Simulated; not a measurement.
# TlCuO2: magnetic order and moments

Aim, for TlCuO2: make a base run at the listed cell, then find which magnetic order is lowest, then follow the energy without spin against volume.

Program: an electronic-structure code. Level of theory: DFT PBEsol, scalar-relativistic, plane waves, PAW. These are calculated values, not measurements.

## (1) The starting structure

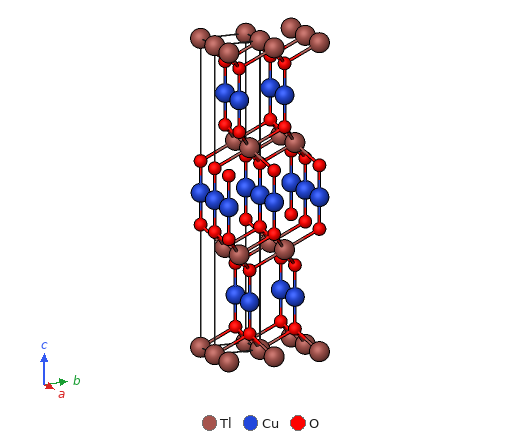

The starting structure, seen slightly off an axis (thallium brown, copper blue, oxygen red). 2×2×1 cells are drawn. Atoms on the faces are drawn again on the opposite ones. The cell drawn here is the conventional one.

Structure file:

```cif
data_structure
_symmetry_space_group_name_H-M 'P 1'
_symmetry_Int_Tables_number 1
_cell_length_a 6.2518
_cell_length_b 6.2518
_cell_length_c 6.2518
_cell_angle_alpha 32.861
_cell_angle_beta 32.861
_cell_angle_gamma 32.861
_cell_volume 64.01
loop_
_atom_site_label
_atom_site_type_symbol
_atom_site_fract_x
_atom_site_fract_y
_atom_site_fract_z
_atom_site_occupancy
Tl1 Tl 0.00000 0.00000 0.00000 1
Cu1 Cu 0.50000 0.50000 0.50000 1
O1 O 0.39704 0.39704 0.39704 1
O2 O 0.60296 0.60296 0.60296 1
```

Source of the structure: the Materials Project (structure only). It is taken as it stands there.

## (2) Quick check of gap, pressure and forces

input.yaml

```yaml
crystal:
  lattice:
    - [1.7683309185, 1.0209463318, 5.9089067769]
    - [-1.7683309185, 1.0209463318, 5.9089067769]
    - [0.0, -2.0418926637, 5.9089067769]
  atoms:
    - { symbol: Tl, position: [0.0, 0.0, 0.0] }
    - { symbol: Cu, position: [0.5, 0.5, 0.5], spin: 1.0 }
    - { symbol: O, position: [0.397036, 0.397036, 0.397036] }
    - { symbol: O, position: [0.602964, 0.602964, 0.602964] }
basis:
  ecutwfc: 420
kpoints:
  mp_grid: { grid: [6, 6, 6] }
hamiltonian:
  xc: pbesol
scf:
  occupations: { method: gaussian, width: 0.1 }
output:
  forces: true
  stress: true
  eigenvalues: true
  populations: true
magnetization:
  spin_polarized: true
```

Started as:

```console
> dft run input.yaml --threads 1 --pin off --max-ram 2560MiB --backend cpu --events-out ev --progress --plain --runs-dir out
```

Standard output (excerpt; [...] marks lines left out):

```text
[...]
WARN: the starting moments were not kept: the SCF closed with an absolute magnetisation of 1.3e-6 μB, where they sum to 1 μB in size (1 site). That is at most 0.1 of that sum. Measured as dr2_m measures the in/out step, that magnetisation stands 1.1e-12 eV from none, at or under the [...]
SCF converged after 19 iterations
Magnetization: 0.0000 μB (22.0000 up, 22.0000 down)
Absolute magnetization: 0.0000 μB (∫|ρ↑−ρ↓|, with the PAW one-centre terms)
Spin contamination: 0.0000 ħ² per cell (⟨S²⟩ above its minimum at these occupations)
Per-site moments (μB) at R_I (Å): [(1.7264522974534775e-8, 0.962505544803168), (5.560558464490348e-7, 0.7529007882537052), (-1.2032705539944774e-7, 0.7529007882537052), (-1.203270554821115e-7, 0.7529007882537059)]
Free energy (F): -19003.287858 eV
[...]
E sigma→0 (E₀):  -19003.284054 eV
Entropy (-TS):   -0.007609 eV (-1.902 meV/atom)
Fermi energy:    7.633263 eV
[...]
--- Forces (eV/Å), atoms counted from 1 ---
  atom   1  Tl     0.00000000     0.00000000    -0.00000000
  atom   2  Cu     0.00000000     0.00000000     0.00000000
  atom   3  O      0.00000000    -0.00000000     0.21439946
  atom   4  O     -0.00000000     0.00000000    -0.21439946
[...]
--- Stress (GPa, compression-positive) ---
       -3.659305       0.000000      -0.000000
        0.000000      -3.659305       0.000000
       -0.000000       0.000000      -7.305409
  P = ⅓ Tr σ = -4.8747 GPa (-48.747 kbar)
--- Band table (eV; the first three rows and the last of 64) ---
  k-point 0 ↑: bands = ["-103.2143", "-60.9808", "-60.6428", "-60.6428", "-10.8421", "-9.8601", "-3.1522", "-3.1522", "-3.0698", "-2.6232", "-2.6232", "1.1076", "4.6341", "5.0233", "5.0233", "5.0415", "5.0415", "5.3887", "6.4938", "6.4938", "6.6886", "7.5525", "7.5525", "11.4851", [...]
--- Löwdin populations: 4 sites ---
  site symbol       q [e]    m [muB]
     0     Tl     12.1632     0.0000
     1     Cu     18.3307     0.0000
     2      O      6.6882    -0.0000
     3      O      6.6882    -0.0000
  spilling = 0.002947 (of n_electrons = 44.000000)
```

Run time: 11 s. Hardware: 1 thread of Intel Xeon at 2.80GHz (Skylake/Cascade Lake), shared host; peak memory 0.44 GiB.

By site:

```csv
atom,Löwdin electrons
Tl1,12.16
Cu2,18.33
O3,6.69
O4,6.69
```

The probe gives pressure -4.9 GPa, largest force 0.21 eV/Å, gap on this mesh none (metal). By this gap the next run takes a mesh of 12×12×12.

## (3) The base run

input.yaml: that of step 2 with these lines changed.

```diff
@@ -7,3 +7,3 @@
     - { symbol: Tl, position: [0.0, 0.0, 0.0] }
-    - { symbol: Cu, position: [0.5, 0.5, 0.5], spin: 1.0 }
+    - { symbol: Cu, position: [0.5, 0.5, 0.5] }
     - { symbol: O, position: [0.397036, 0.397036, 0.397036] }
@@ -13,3 +13,3 @@
 kpoints:
-  mp_grid: { grid: [6, 6, 6] }
+  mp_grid: { grid: [12, 12, 12] }
 hamiltonian:
@@ -23,3 +23 @@
   populations: true
-magnetization:
-  spin_polarized: true
```

Started as:

```console
> dft run input.yaml --threads 1 --pin off --max-ram 2560MiB --backend cpu --events-out ev --progress --plain --runs-dir out
```

Standard output (excerpt; [...] marks lines left out):

```text
Warning: RAYON_NUM_THREADS=1 ignored (pool sized by the plan → 1); use --threads N
[...]
Pseudopotentials: kind: paw
Pseudopotential: Tl, paw, valence charge 13, recommended cutoff 420 eV (normal), Tl.paw
Pseudopotential: Cu, paw, valence charge 19, recommended cutoff 420 eV (normal), Cu.paw
Pseudopotential: O, paw, valence charge 6, recommended cutoff 420 eV (normal), O.paw
Functional definition: PBEsol
[...]
Crystal: 4 atoms, lattice volume = 64.007 Å³
Basis set: ecut = 420 eV, 1237 PW (Γ), FFT grids on a1−a3, a2−a3, a3, exchange–correlation on 48×48×90 points (8 copies of the dense FFT grid, shifted against one another)
Bands: 27, of which v1, the nominal top of the filled ones, is band 22 counted from 1 (21 counted from 0)
Symmetry: 12 space group operations
Space group: R-3m (ITA 166), of the structure as read, at distance tolerance 4.0e-5 Å
k-points: 189 of 1728
[...]
SCF converged after 8 iterations
Free energy (F): -19003.290734 eV
[...]
E sigma→0 (E₀):  -19003.286360 eV
Entropy (-TS):   -0.008748 eV (-2.187 meV/atom)
Fermi energy:    7.609735 eV
[...]
--- Forces (eV/Å), atoms counted from 1 ---
  atom   1  Tl     0.00000000    -0.00000000     0.00000000
  atom   2  Cu     0.00000000     0.00000000     0.00000000
  atom   3  O      0.00000000    -0.00000000     0.23974402
  atom   4  O     -0.00000000     0.00000000    -0.23974402
[...]
--- Stress (GPa, compression-positive) ---
       -3.569671       0.000000      -0.000000
        0.000000      -3.569671       0.000000
       -0.000000       0.000000      -7.227471
  P = ⅓ Tr σ = -4.7889 GPa (-47.889 kbar)
--- Band table (eV; the first three rows and the last of 189) ---
[... band rows left out ...]
[...]
--- Löwdin populations: 4 sites ---
  site symbol       q [e]
     0     Tl     12.1644
     1     Cu     18.3288
     2      O      6.6885
     3      O      6.6885
  spilling = 0.002951 (of n_electrons = 44.000000)
```

Wall time 18 s (1 thread of Intel Xeon at 2.80GHz (Skylake/Cascade Lake), shared host); peak memory 0.56 GiB.

Site by site:

```csv
atom,Löwdin electrons
Tl1,12.16
Cu2,18.33
O3,6.69
O4,6.69
```

Read-out: -4750.8216 eV/atom at zero smearing, pressure -4.79 GPa, largest force 0.240 eV/Å and no gap on the mesh.

## (4) Magnetic start: large parallel starting moments

input.yaml: that of step 3 with these lines changed.

```diff
@@ -7,3 +7,3 @@
     - { symbol: Tl, position: [0.0, 0.0, 0.0] }
-    - { symbol: Cu, position: [0.5, 0.5, 0.5] }
+    - { symbol: Cu, position: [0.5, 0.5, 0.5], spin: 2.5 }
     - { symbol: O, position: [0.397036, 0.397036, 0.397036] }
@@ -18,2 +18,3 @@
   occupations: { method: gaussian, width: 0.1 }
+  lower_state_search: "off"
 output:
@@ -23 +24,3 @@
   populations: true
+magnetization:
+  spin_polarized: true
```

Started as:

```console
> dft run input.yaml --threads 1 --pin off --max-ram 2560MiB --backend cpu --events-out ev --progress --plain --runs-dir out
```

Standard output (excerpt; [...] marks lines left out):

```text
Warning: RAYON_NUM_THREADS=1 ignored (pool sized by the plan → 1); use --threads N
[...]
[... 5 set-up lines as earlier in the session ...]
[...]
Crystal: 4 atoms, lattice volume = 64.007 Å³
Basis set: ecut = 420 eV, 1237 PW (Γ), FFT grids on a1−a3, a2−a3, a3, exchange–correlation on 48×48×90 points (8 copies of the dense FFT grid, shifted against one another)
Bands: 28, of which v1, the nominal top of the filled ones, is band 22 counted from 1 (21 counted from 0)
[... 2 set-up lines as earlier in the session ...]
Magnetic group: BNS 166.97 (UNI 1327), of the structure as read, at distance tolerance 4.0e-5 Å
k-points: 189 of 1728
[...]
Starting moments: Σ|m| = 2.5 μB on 1 of 4 sites
[...]
WARN: the starting moments were not kept: the SCF closed with an absolute magnetisation of 3.1e-6 μB, where they sum to 2.5 μB in size (1 site). That is at most 0.1 of that sum. Measured as dr2_m measures the in/out step, that magnetisation stands 2.8e-12 eV from none, at or under the [...]
Per-site moments (μB) at R_I (Å): [(8.014426319678897e-8, 0.962505544803168), (-4.4721839219972555e-7, 0.7529007882537052), (-6.357906483898865e-7, 0.7529007882537052), (-6.357906484294536e-7, 0.7529007882537059)]
Free energy (F): -19003.290734 eV
[...]
E sigma→0 (E₀):  -19003.286360 eV
Entropy (-TS):   -0.008747 eV (-2.187 meV/atom)
Fermi energy:    7.609727 eV
[...]
--- Forces (eV/Å), atoms counted from 1 ---
  atom   1  Tl     0.00000000     0.00000000     0.00000000
  atom   2  Cu    -0.00000000     0.00000000    -0.00000000
  atom   3  O      0.00000000    -0.00000000     0.23972891
  atom   4  O     -0.00000000     0.00000000    -0.23972891
[...]
--- Stress (GPa, compression-positive) ---
       -3.569676       0.000000      -0.000000
        0.000000      -3.569676       0.000000
       -0.000000       0.000000      -7.227454
  P = ⅓ Tr σ = -4.7889 GPa (-47.889 kbar)
--- Band table (eV; the first three rows and the last of 378) ---
[... band rows left out ...]
[...]
--- Löwdin populations: 4 sites ---
  site symbol       q [e]    m [muB]
     0     Tl     12.1644     0.0000
     1     Cu     18.3288    -0.0000
     2      O      6.6885    -0.0000
     3      O      6.6885    -0.0000
  spilling = 0.002951 (of n_electrons = 44.000000)
```

Run time: 72 s. Hardware: 1 thread of Intel Xeon at 2.80GHz (Skylake/Cascade Lake), shared host; peak memory 0.74 GiB.

Result: -4750.8216 eV/atom at zero smearing, pressure -4.79 GPa, largest force 0.240 eV/Å and no gap on the mesh. The moments have vanished. The log warns that the starting moments were lost.

## (5) Start: antiferromagnetic, doubled cell, propagation vector (0, 0, 1/2)

input.yaml

```yaml
crystal:
  lattice:
    - [1.7683309185, 1.0209463318, 5.9089067769]
    - [-1.7683309185, 1.0209463318, 5.9089067769]
    - [0.0, -4.0837853273, 11.8178135538]
  atoms:
    - { symbol: Tl, position: [0.0, 0.0, 0.0] }
    - { symbol: Cu, position: [0.5, 0.5, 0.25], spin: 1.0 }
    - { symbol: O, position: [0.397036, 0.397036, 0.198518] }
    - { symbol: O, position: [0.602964, 0.602964, 0.301482] }
    - { symbol: Tl, position: [0.0, 0.0, 0.5] }
    - { symbol: Cu, position: [0.5, 0.5, 0.75], spin: -1.0 }
    - { symbol: O, position: [0.397036, 0.397036, 0.698518] }
    - { symbol: O, position: [0.602964, 0.602964, 0.801482] }
basis:
  ecutwfc: 420
kpoints:
  mp_grid: { grid: [12, 12, 6] }
hamiltonian:
  xc: pbesol
scf:
  occupations: { method: gaussian, width: 0.1 }
  lower_state_search: "off"
output:
  forces: true
  stress: true
  eigenvalues: true
  populations: true
magnetization:
  spin_polarized: true
```

Started as:

```console
> dft run input.yaml --threads 1 --pin off --max-ram 2560MiB --backend cpu --events-out ev --progress --plain --runs-dir out
```

Standard output (excerpt; [...] marks lines left out):

```text
Warning: RAYON_NUM_THREADS=1 ignored (pool sized by the plan → 1); use --threads N
[...]
[... 5 set-up lines as earlier in the session ...]
[...]
Crystal: 8 atoms, lattice volume = 128.013 Å³
Basis set: ecut = 420 eV, 2503 PW (Γ), exchange–correlation on 90×90×180 points (8 copies of the dense FFT grid, shifted against one another)
Bands: 54, of which v1, the nominal top of the filled ones, is band 44 counted from 1 (43 counted from 0)
Symmetry: 4 space group operations
Space group: C2/m (ITA 12), of the structure as read, at distance tolerance 5.0e-5 Å
Magnetic group: BNS 12.63 (UNI 70), of the structure as read, at distance tolerance 5.0e-5 Å
k-points: 242 of 864
[...]
Starting moments: Σ|m| = 2 μB on 2 of 8 sites
[...]
WARN: the starting moments were not kept: the SCF closed with an absolute magnetisation of 7.0e-7 μB, where they sum to 2 μB in size (2 sites). That is at most 0.1 of that sum. Measured as dr2_m measures the in/out step, that magnetisation stands 7.8e-14 eV from none, at or under the [...]
Fermi energy:    7.609736 eV
[...]
--- Forces (eV/Å), atoms counted from 1 ---
  atom   1  Tl     0.00000000     0.00000000    -0.00000000
  atom   2  Cu     0.00000000     0.00000000     0.00000000
  atom   3  O      0.00000000    -0.00000011     0.23973826
  atom   4  O      0.00000000     0.00000011    -0.23973826
  atom   5  Tl     0.00000000    -0.00000000     0.00000000
  atom   6  Cu     0.00000000     0.00000000     0.00000000
  atom   7  O      0.00000000    -0.00000011     0.23973826
  atom   8  O      0.00000000     0.00000011    -0.23973826
[...]
--- Stress (GPa, compression-positive) ---
       -3.569665       0.000000       0.000000
        0.000000      -3.569667      -0.000001
        0.000000      -0.000001      -7.227496
  P = ⅓ Tr σ = -4.7889 GPa (-47.889 kbar)
--- Band table (eV; the first three rows and the last of 484) ---
[...]
--- Löwdin populations: 8 sites ---
  site symbol       q [e]    m [muB]
     0     Tl     12.1644     0.0000
     1     Cu     18.3288    -0.0000
     2      O      6.6885    -0.0000
     3      O      6.6885    -0.0000
     4     Tl     12.1644     0.0000
     5     Cu     18.3288     0.0000
     6      O      6.6885     0.0000
     7      O      6.6885     0.0000
  spilling = 0.002951 (of n_electrons = 88.000000)
```

Run time: 3.1 min. Hardware: 1 thread of Intel Xeon at 2.80GHz (Skylake/Cascade Lake), shared host; peak memory 1.9 GiB.

Result: -4750.8216 eV/atom at zero smearing, pressure -4.79 GPa, largest force 0.240 eV/Å and no gap on the mesh. The moments have vanished. The log warns that the starting moments were lost.

## (6) The magnetic starts in order of energy

All runs keep the base geometry. A propagation vector, in units of the reciprocal vectors, doubles the cell. Energies are extrapolated to zero smearing. The moments by site are integrated in spheres around the atoms, sized by the neighbour distance.

```csv
start,ends,energy above the lowest (meV/atom),site moments (μB),gap on the mesh (eV),pressure (GPa),CPU time
no spin,non-magnetic (imposed),0.00,none,metal,-4.8,18 s
large parallel starting moments,non-magnetic,0.00,none over 0.05,metal,-4.8,72 s
"antiferromagnetic, doubled cell, propagation vector (0, 0, 1/2)",non-magnetic,0.00,none over 0.05,metal,-4.8,3.1 min
```

(Continued in part 2 of 2.)
